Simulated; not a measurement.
## SrCaYSbO₆: an electron-density study

Space group F-43m. The cell comes from a database of computed structures, not from a measurement.

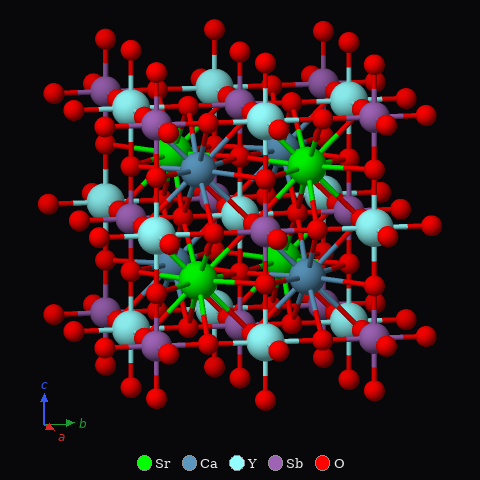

The conventional cell.

```
Sr Ca Y Sb O
1.0
     8.35795    0.00000    0.00000
     0.00000    0.00000   -8.35795
     0.00000    8.35795    0.00000
Sr Ca Y Sb O
4 4 4 4 24
Direct
  0.25000 0.75000 0.25000
  0.75000 0.75000 0.75000
  0.75000 0.25000 0.25000
  0.25000 0.25000 0.75000
  0.75000 0.75000 0.25000
  0.25000 0.75000 0.75000
  0.25000 0.25000 0.25000
  0.75000 0.25000 0.75000
  0.00000 0.50000 0.00000
  0.50000 0.50000 0.50000
  0.50000 0.00000 0.00000
  0.00000 0.00000 0.50000
  0.50000 0.50000 0.00000
  0.00000 0.50000 0.50000
  0.00000 0.00000 0.00000
  0.50000 0.00000 0.50000
  0.73738 0.50000 0.00000
  0.23738 0.50000 0.50000
  0.23738 0.00000 0.00000
  0.73738 0.00000 0.50000
  0.26262 0.50000 0.00000
  0.76262 0.50000 0.50000
  0.76262 0.00000 0.00000
  0.26262 0.00000 0.50000
  0.50000 0.73738 0.00000
  0.00000 0.73738 0.50000
  0.00000 0.23738 0.00000
  0.50000 0.23738 0.50000
  0.00000 0.76262 0.00000
  0.50000 0.76262 0.50000
  0.50000 0.26262 0.00000
  0.00000 0.26262 0.50000
  0.50000 0.50000 0.23738
  0.00000 0.50000 0.73738
  0.00000 0.00000 0.23738
  0.50000 0.00000 0.73738
  0.00000 0.50000 0.26262
  0.50000 0.50000 0.76262
  0.50000 0.00000 0.26262
  0.00000 0.00000 0.76262
```

The calculation used DFT PBE, scalar-relativistic, plane waves, PAW.

Core electrons are frozen (PAW), so the maps are meaningful between the atoms, not at the nuclei.

Part 1: Bonding charge

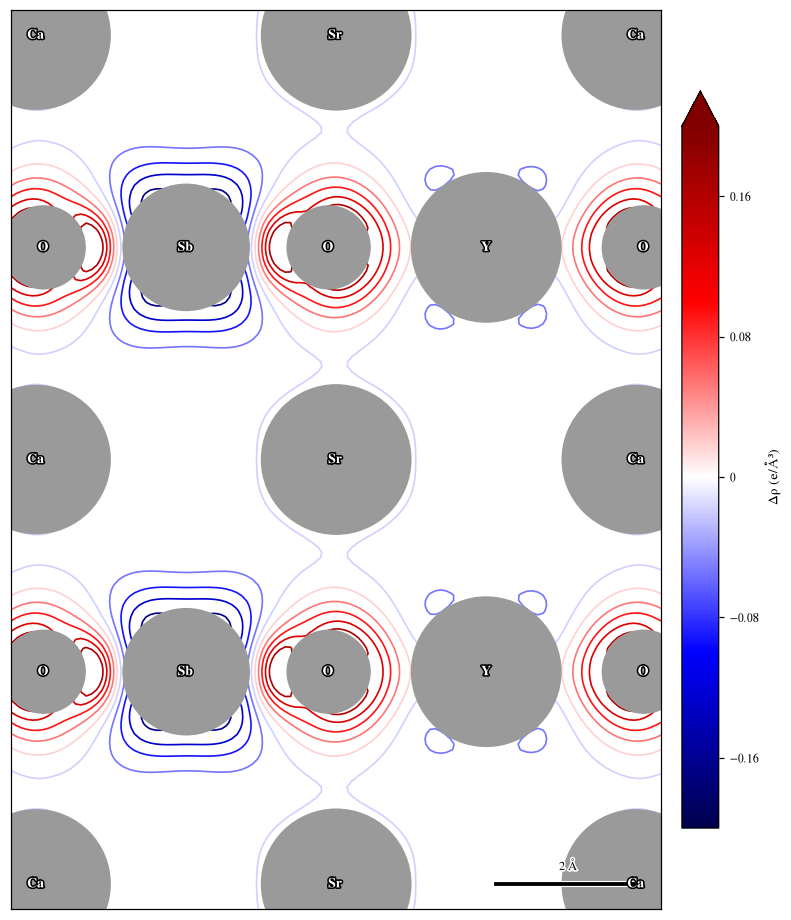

Bonding charge density, ρ(crystal) − Σ ρ(neutral atoms): a map on the (101) plane of the conventional cell, with grey discs over the atomic cores. Cores are masked to 1.0 Å (Sr), 1.0 Å (Ca), 1.0 Å (Y), 0.9 Å (Sb) and 0.6 Å (O).

Where does charge go when the atoms form this crystal?

O–Sb (1.98 Å): Δρ is +0.04 e/Å³ at the midpoint (close to a masked core, so read it with care). O–Y (2.19 Å): Δρ is +0.03 e/Å³ at the midpoint (close to a masked core, so read it with care). Ca–O (2.96 Å): Δρ is −0.018 e/Å³ at the midpoint, so little or no bond charge builds up halfway. O–Sr (2.96 Å): Δρ is −0.013 e/Å³ at the midpoint, so little or no bond charge builds up halfway. Over the whole cell, outside the masked cores, the largest gain, 0.23 e/Å³, lies 0.7 Å from an oxygen nucleus and 1.3 Å from an antimony one, and the largest loss lies at the edge of the masked core of Sb. In all about 0.29 e an atom is rearranged against the free atoms. Bader charges: Sr +1.61, Ca +1.63, Y +2.15, Sb +2.92 and O −1.39 e.

Part 2: States by energy

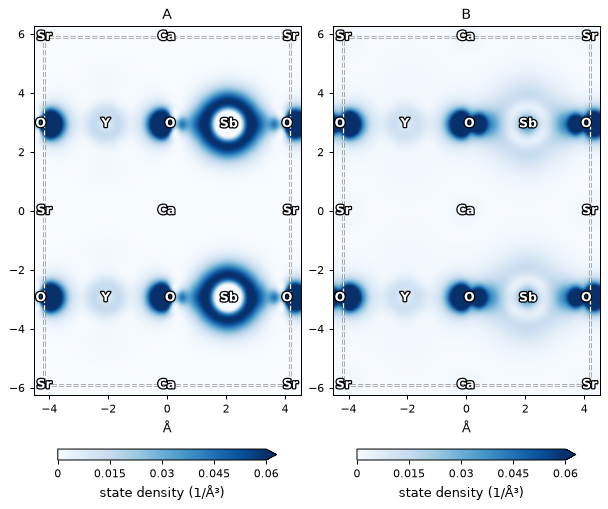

SrCaYSbO₆: densities of the states in two energy windows, on the (101) plane of the conventional cell.

Match the panels to the energy ranges (zero at the valence-band maximum): −7.7 to −6.8 eV and −4.6 to −3.1 eV.

Panel A: −7.7 to −6.8 eV, a separate group of bands, mainly O 2p (45 %), Sb 5s (30 %) and O 2s (15 %).
Panel B: −4.6 to −3.1 eV, the lower third of the upper valence band, mainly O 2p (75 %) and Sb 5p (15 %).
The characters are Löwdin shares on a minimal set of atomic orbitals.

Part 3: Change of volume

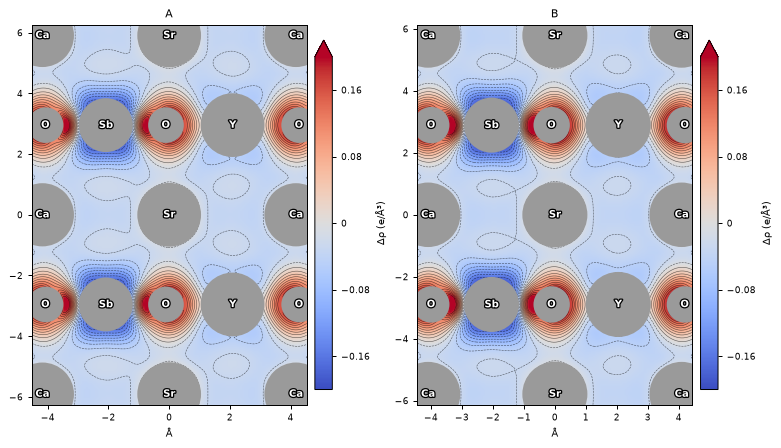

SrCaYSbO₆: deformation density on the (101) plane of the conventional cell at two volumes, with the same fractional coordinates and one colour scale. Grey discs cover the cores. Panel B has 94 % of the volume of panel A.

What changes between the database cell and the scaled one?

From A to B, Ca–O goes from 2.96 to 2.90 Å, and Δρ at its midpoint stays at −0.018 e/Å³.
The pressure is −0.7 GPa in A and 8.8 GPa in B.
Bader charges in A: Sr +1.61, Ca +1.63, Y +2.15, Sb +2.92 and O −1.39 e; in B: Sr +1.60, Ca +1.62, Y +2.14, Sb +3.00 and O −1.39 e.
The rearranged charge is 0.29 e an atom in A and 0.29 e in B.
The scaled cell isn't relaxed: forces reach 0.4 eV/Å.

Part 4: Doping

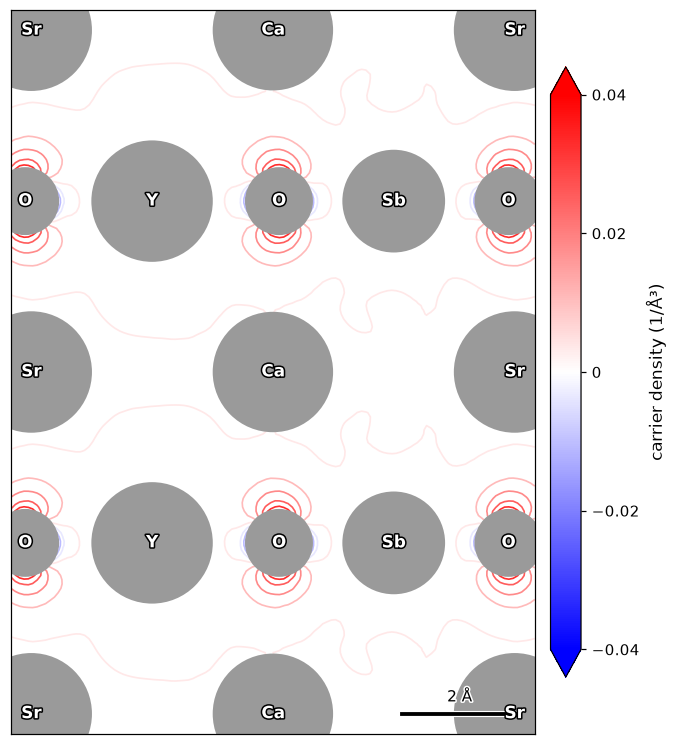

Where the hole sits when 0.5 electron is taken from the 10-atom cell of the calculation (uniform compensating background, atoms fixed); the change of density for each carrier, counted positive where the carrier is: a map on the (011) plane of the conventional cell, with grey discs over the atomic cores. Cores are masked to 1.0 Å (Sr), 1.0 Å (Ca), 1.0 Å (Y), 0.9 Å (Sb) and 0.6 Å (O).

Where does the doped charge go?

Summed over atomic cells sized by the Bader volumes, the hole divides as O about 80 %, Sr little, Ca little, Y little and Sb little; the most favoured element is O, which fills 65 % of the volume.
- Over the whole cell, outside the cores, it is densest at the edge of the masked core of O.
- The counter-flow of charge adds up to under 0.1 e for each carrier.
- These are shares of the net change, screening included; the states that take the carrier can be more concentrated.

Part 5: Taking out a sublattice

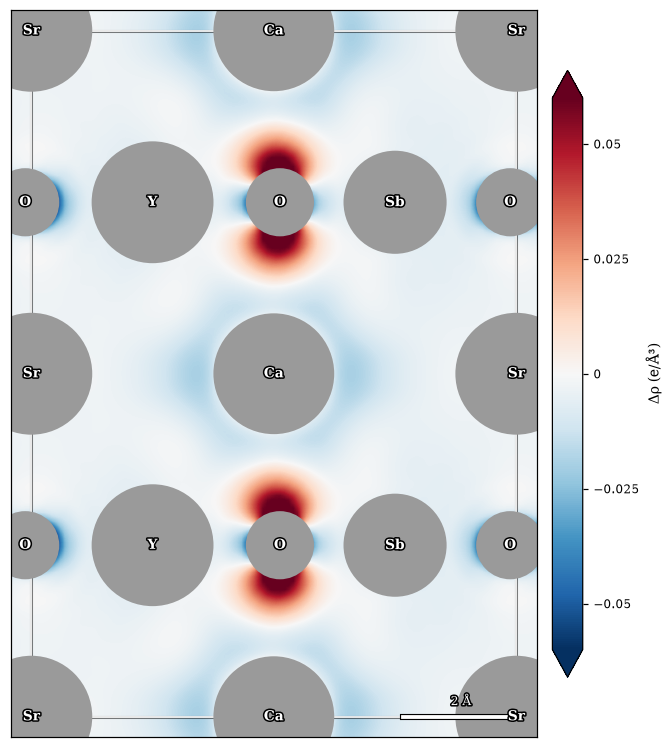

*Density of the crystal less the densities of its Ca sublattice and of the rest (Sr, Y, Sb and O), each computed alone with the atoms in place (the rest with spin, the Ca sublattice without): a map on the (110) plane of the conventional cell, with grey discs over the atomic cores. Cores are masked to 1.0 Å (Sr), 1.0 Å (Ca), 1.0 Å (Y), 0.9 Å (Sb) and 0.6 Å (O).*

What does the difference density show?

Over the whole cell, outside the masked cores, the largest gain lies at the edge of the masked core of O, and the largest loss lies at the edge of the masked core of O. About 0.6 e is rearranged for each Ca atom. By Bader's partition Ca carries +1.63 e, so it gives electrons to the rest.

How much energy binds the Ca sublattice to the rest, with both frozen?

E(crystal) − E(Ca sublattice) − E(rest) is −9.4 eV for each Ca atom (negative: bound). The references are the frozen sublattices, not the elements, so this isn't a formation energy. A moment in a sublattice run without spin would make it less negative.

Part 6: Putting it together

The hole favours O (80 % of it on 65 % of the volume), in line with the top of the valence band, which is mainly O 2p. A carrier enters the states at the band edge, and screening then spreads part of it over the cell. The two pressures give a mean stiffness −ΔP/Δln V of about 154 GPa over this range, with the atoms held at their fractional positions.

Run times: 110 s (base cell), 20 s (state densities), 100 s (scaled cell), 100 s (hole), 2.2 min (the rest) and 6 s (sublattice Ca), on 2 threads of AMD EPYC (Zen 3) (shared host).
